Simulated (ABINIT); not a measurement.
Two runs on SiO2 (P6_422).

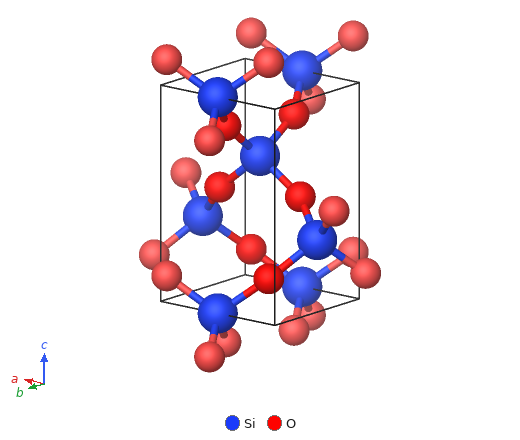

The structure (silicon blue, oxygen red). Some periodic images of atoms are drawn too.

Symmetry: P6_422, No. 181, hexagonal system. Conventional cell: a = 5.061 Å, b = 5.061 Å, c = 5.541 Å, α = 90.00°, β = 90.00°, γ = 120.00°. Nearest to Si lie 4 O at 1.61 Å. Nearest to O lie 2 Si at 1.61 Å. Farther neighbours and most contacts between anions are not listed.

```xyz
9
Lattice="5.0605 0.0000 0.0000 -2.5303 4.3825 0.0000 0.0000 0.0000 5.5414" Properties=species:S:1:pos:R:3 pbc="T T T"
Si   -1.2651    2.1913    1.8471
Si    1.2651    2.1913    3.6942
Si    2.5303    0.0000    0.0000
O     0.9468    3.4683    4.6178
O     2.5303    2.5541    2.7707
O     3.4770    0.9142    0.9236
O     1.5835    0.9142    4.6178
O     0.0000    1.8284    2.7707
O    -0.9468    3.4683    0.9236
```

The cell and positions are those that the Materials Project relaxed with its own functionals (PBE, PBE+U or r2SCAN), kept fixed.

The first (ABINIT, G0W0 on LDA, norm-conserving files, 3×3×2 mesh, 216 bands, screening to 106.1 eV, Godby-Needs plasmon pole) moved the gap on the mesh from 5.50 eV to 8.44 eV.

Question: What gap does the second give (ABINIT, G0W0 on LDA, norm-conserving files, 3×3×2 mesh, 216 bands, screening to 106.1 eV, contour deformation)?

8.45 eV, that is +0.01 eV from the first. These two treatments agree here; that need not hold for other pole counts or grids.

The 3×3×2 mesh is coarse for this cell, which bears on the long-range parts of exchange and screening.

Measured cost of this study's runs, whether or not they are used above (ABINIT, LDA, SiO2, 9 atoms, cutoff 36 Ha), on shared hosts:

| run | k-mesh | bands | screening cutoff | frequencies | hardware | wall time |
| --- | --- | --- | --- | --- | --- | --- |
| SCF | 6×6×4 | – | – | – | 8 MPI ranks of Arm Neoverse V2 | 39 s |
| states at fixed density | 3×3×2 | 236 | – | – | 6 MPI ranks of Arm Neoverse V2 | 87 s |
| screening | 3×3×2 | 216 | 3.9 Ha | plasmon pole | 8 MPI ranks of Arm Neoverse V2 | 67 s |
| G0W0 self-energy | 3×3×2 | 216 | 3.9 Ha | plasmon pole | 8 MPI ranks of Arm Neoverse V2 | 2.4 min |
| screening | 3×3×2 | 216 | 3.9 Ha | – | 8 MPI ranks of Arm Neoverse V2 | 84 s |
| G0W0 self-energy | 3×3×2 | 216 | 3.9 Ha | contour deformation | 8 MPI ranks of Arm Neoverse V2 | 1.9 min |

Each time is that of one step. Some steps read the files of earlier runs, which need not all be listed here.

[Paths, hosts, dates, memory and timing lines, banners, echoed tables and standing remarks are left out of the program output.]

[Logs are printed without paths, hosts, clocks, repeated set-up lines and the standing remarks that a program may print on its own settings, such as how far it seeks lower states.]

[Runs of the session that timed out or met a known fault of the program may be left out.]

[Hosts, paths, dates, database ids (printed as entryN), source tags and the programs' standing remarks are cut or masked in the printed files.]

[G0W0 gaps are taken among the corrected bands and points alone; a level outside them can change the order at an edge.]

[Where the unnamed code stands beside ABINIT at settings called matched, ABINIT's density can come from a denser mesh and the files from another edition; pairs whose starting gaps differed by over 0.03 eV were left out, so agreement reads better than it is.]
